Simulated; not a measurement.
# Which axis? Three views of LaCl₃

LaCl₃, hexagonal, space group P6₃/m (No. 176), with a = 7.318 Å and c = 4.276 Å. The picture shows the structure after relaxing cell and atoms with LDA.

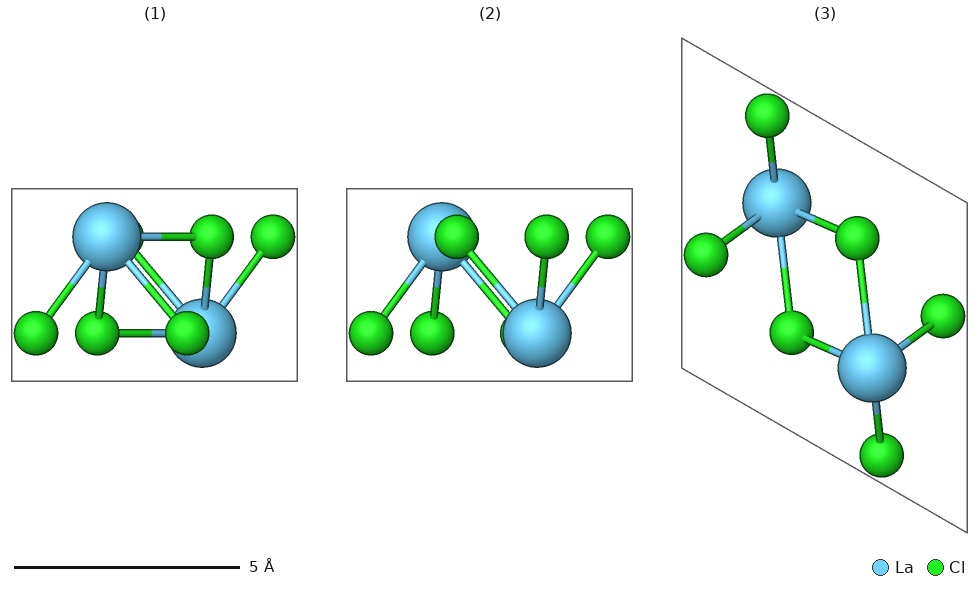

**Which panel looks down c?** Panel (3). Down c the outline of a hexagonal cell is a rhombus with angles of 60° and 120°, 7.32 Å on a side. The other two show rectangles of 6.34 by 4.28 Å, since a and b make an angle of 120° and so one of them is seen foreshortened.

The run says nothing on whether this crystal structure is the stable one.

Measured cost: 47 s on 1 thread of Arm Neoverse V1, shared host (cell relaxation, LDA, LaCl3, 8 atoms, k-mesh 4×4×6, cutoff 420 eV).
